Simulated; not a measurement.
**Energy of MnS along an even scaling of the cell**

System: MnS (Fm-3m, 2 atoms in the cell).
Method: Kohn-Sham DFT of a periodic cell, LDA, all-electron LAPW, scalar-relativistic, spin-polarised.

The 7 runs differ only in the geometry, by an even scaling of the cell at fixed fractional positions. The structure derives from an entry of the Crystallography Open Database.

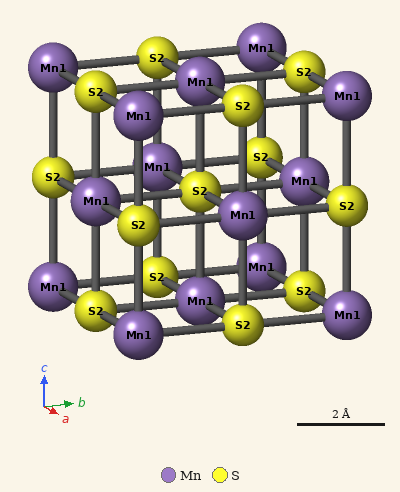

Figure 1. The structure of run 4 (ball-and-stick view of the cell 4 times as large as that of the calculation, set on its symmetry axes, seen slightly off an axis; atoms are numbered from 1 in the order of the input). An atom can appear more than once, as a periodic image.

## Input of run 4
```yaml
crystal:
  lattice:
    - [0.0, 2.6045, 2.6045]
    - [2.6045, 0.0, 2.6045]
    - [2.6045, 2.6045, 0.0]
  atoms:
    - { symbol: Mn, position: [0.0, 0.0, 0.0], spin: 4.0 }
    - { symbol: S, position: [0.5, 0.5, 0.5] }
kpoints:
  mp_grid: { grid: [9, 9, 9] }
scf:
  occupations: { method: fermi_dirac, width: 0.05 }
hamiltonian:
  xc: lda
  pseudopotentials: { kind: all_electron, lapw: { basis_error: 0.001 } }
magnetization:
  spin_polarized: true
output:
  forces: true
  stress: true
  eigenvalues: true
```

Command:
```bash
dft run input.yaml --threads 2 --pin off --max-ram 6144MiB --backend cpu --events-out ev --progress --plain --runs-dir out
```

Run 2 differs from it as follows:
```diff
-    - [0.0, 2.6045, 2.6045]
-    - [2.6045, 0.0, 2.6045]
-    - [2.6045, 2.6045, 0.0]
+    - [0.0, 2.569299739, 2.569299739]
+    - [2.569299739, 0.0, 2.569299739]
+    - [2.569299739, 2.569299739, 0.0]
```

## Results, with one run withheld

| run | volume per atom (Å³) | free energy per atom, from the lowest run given (meV) | pressure (GPa) |
| --- | --- | --- | --- |
| 1 | 16.607 | 0.00 | −10.01 |
| 2 | 16.961 | ? | ? |
| 3 | 17.314 | 46.59 | −11.09 |
| 4 | 17.667 | 71.56 | −11.56 |
| 5 | 18.021 | 97.62 | −12.07 |
| 6 | 18.374 | 124.84 | −12.61 |
| 7 | 18.727 | 153.21 | −13.12 |

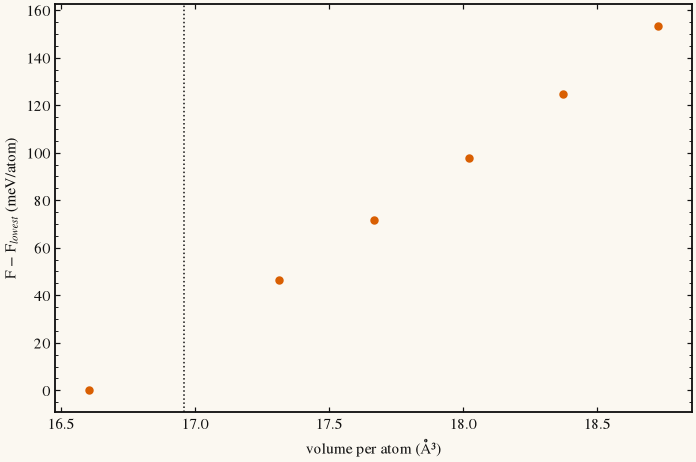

Figure 2. Free energy per atom of the runs given; the dotted line marks run 2.

What should run 2 give?

A cubic polynomial in V^(−2/3) (the Birch–Murnaghan form), fitted to the 6 runs given, misses them by at most 0.04 meV per atom. With x = V^(−2/3) − 0.14689 Å⁻², it reads F = 78.475 − 13248 x + 2.6416e+05 x² − 3.908e+06 x³ (meV per atom). At run 2 it gives 22.81 meV per atom, and the run itself gives 22.68. The slope of the fit gives a pressure −dF/dV of −10.56 GPa there, and the run prints −10.57 GPa. The fit has no minimum inside this range.

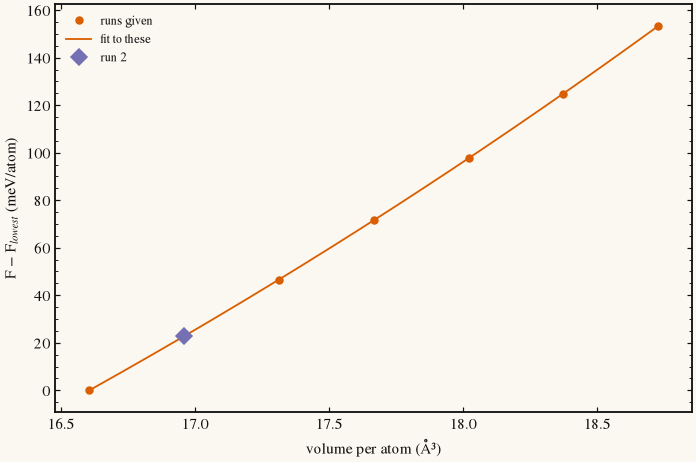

Figure 3. The fit and the withheld run.

## Output, shortened to warnings, some set-up lines, iterations and results (run 2)
```
Basis set: ecut = 223.6230785704044 eV, 259 PW (Γ), exchange–correlation at level 2
Symmetry: 48 space group operations
k-points: 35 of 729
Initial density: superposition of atomic densities (chi_scale 0.1, normalization cell, long waves kept (reshape's long-wave potential 0.00 eV rms))
[...]
SCF iter   1: F=—  HF=-42301.430331 eV  |F-HF|=—  |Δ(HF+E_count)|=         —  Δρ=1.69e-2 (↑1.59e-2 ↓1.69e-2)  dr2=2.48e-1  dr2_m=4.71e-2  M=4.575 μB ∫|m|=4.575 μB  β_m=0.30  …
SCF iter   2: F=—  HF=-42301.352590 eV  |F-HF|=—  |Δ(HF+E_count)|=   7.77e-2  Δρ=1.27e-2 (↑1.14e-2 ↓1.27e-2)  dr2=1.77e-1  dr2_m=1.99e-2  M=4.548 μB ∫|m|=4.548 μB  β_m=0.53  …
SCF iter   3: F=—  HF=-42301.317812 eV  |F-HF|=—  |Δ(HF+E_count)|=   3.48e-2  Δρ=2.96e-3 (↑2.96e-3 ↓2.62e-3)  dr2=1.01e-2  dr2_m=9.84e-5  M=4.456 μB ∫|m|=4.456 μB  β_m=0.43  …
SCF iter   4: F=—  HF=-42301.312842 eV  |F-HF|=—  |Δ(HF+E_count)|=   4.97e-3  Δρ=2.77e-3 (↑2.77e-3 ↓2.29e-3)  dr2=1.25e-2  dr2_m=8.49e-5  M=4.457 μB ∫|m|=4.457 μB  β_m=0.71  …
SCF iter   5: F=—  HF=-42301.316247 eV  |F-HF|=—  |Δ(HF+E_count)|=   3.41e-3  Δρ=7.63e-4 (↑7.63e-4 ↓7.07e-4)  dr2=1.20e-3  dr2_m=7.17e-6  M=4.431 μB ∫|m|=4.431 μB  β_m=0.76  …
SCF iter   6: F=—  HF=-42301.315869 eV  |F-HF|=—  |Δ(HF+E_count)|=   3.78e-4  Δρ=1.90e-4 (↑1.25e-4 ↓1.90e-4)  dr2=4.43e-5  dr2_m=1.33e-6  M=4.425 μB ∫|m|=4.425 μB  β_m=0.88  …
SCF iter   7: F=—  HF=-42301.315883 eV  |F-HF|=—  |Δ(HF+E_count)|=   1.42e-5  Δρ=3.94e-5 (↑3.94e-5 ↓3.55e-5)  dr2=1.81e-6  dr2_m=3.95e-8  M=4.424 μB ∫|m|=4.424 μB  β_m=0.94  …
SCF iter   8: F=—  HF=-42301.315884 eV  |F-HF|=—  |Δ(HF+E_count)|=   7.89e-7  Δρ=1.40e-5 (↑1.40e-5 ↓9.86e-6)  dr2=2.19e-7  dr2_m=8.43e-9  M=4.424 μB ∫|m|=4.424 μB  β_m=0.86  …
SCF iter   9: F=—  HF=-42301.315883 eV  |F-HF|=—  |Δ(HF+E_count)|=   2.03e-7  Δρ=5.97e-6 (↑3.57e-6 ↓5.97e-6)  dr2=5.03e-8  dr2_m=1.26e-9  M=4.424 μB ∫|m|=4.424 μB  β_m=0.93  …
SCF iter  10: F=-42301.315883 eV  HF=-42301.315883 eV  |F-HF|=1.33e-9  |Δ(HF+E_count)|=   2.83e-9  Δρ=1.08e-6 (↑1.08e-6 ↓9.29e-7)  dr2=1.39e-9  dr2_m=2.26e-11  M=4.424 μB …
SCF 1 converged in 10 iterations: F = -42301.315883 eV  dr2 = 1.39e-9
SCF converged after 10 iterations
Magnetization: 4.4243 μB (16.7122 up, 12.2878 down)
Absolute magnetization: 4.4244 μB (∫|ρ↑−ρ↓|)
Spin contamination: 0.0371 ħ² per cell (⟨S²⟩ above its minimum at these occupations)
Per-site moments (μB) at R_I (Å): [(4.169952759121289, 1.4166348316484156), (0.12491148096803073, 1.1526648690660348)]
Free energy (F): -42301.315883 eV
Harris-Foulkes:  -42301.315883 eV  (|F-HF|=1.33e-9)
Internal energy: -42301.305129 eV  (E = F + TS)
E sigma→0 (E₀):  -42301.310506 eV
Entropy (-TS):   -0.010755 eV (-5.377 meV/atom)
Fermi energy:    11.193390 eV
--- Per-component energies (eV) ---
  E_band       = -1500.589952
  E_kinetic    = 42717.573539
  E_xc         = -2030.440573
  E_electrostatic = -82988.438094  (all electrons and nuclei)
  E_smearing   = -0.010755  (= −TS)
  E_closure    = 0.000000  (closes the sum)
  E_atoms      = -42285.671389  (free atoms, spherical and without spin; not in F)
  Σ components = -42301.315883   (vs F -42301.315883, Δ=0.00e0)
  Basis errors (estimates in eV, not in F): energy 3.8e-4 per atom: plane waves 3.4e-4 (1.9e-4 summed), levels above the bands 7.5e-77, relativity 2.6e-9, radial functions 4.5e-5, core shells 2.3e-10; eigenvalues (radial functions only) 2.0e-6; not estimated: angular momenta, meshes, grids; target …
--- Forces (eV/Å), atoms counted from 1 ---
  atom   1  Mn     0.00000000     0.00000000    -0.00000000
  atom   2  S     -0.00000000    -0.00000000    -0.00000000
  max |Σ_I F_I| component: 1.45e-29 eV/Å
--- Stress (GPa, compression-positive) ---
      -10.570578       0.000000       0.000000
        0.000000     -10.570578       0.000000
        0.000000       0.000000     -10.570578
  P = ⅓ Tr σ = -10.5706 GPa (-105.706 kbar)
```

Cost: 7 timed runs behind this (LDA single point; inputs of 2 atoms) took 8.3 to 9 s of wall time each (median 8.9 s), on 2 threads of Arm Neoverse V1. The hosts were shared, and the program was a development build.
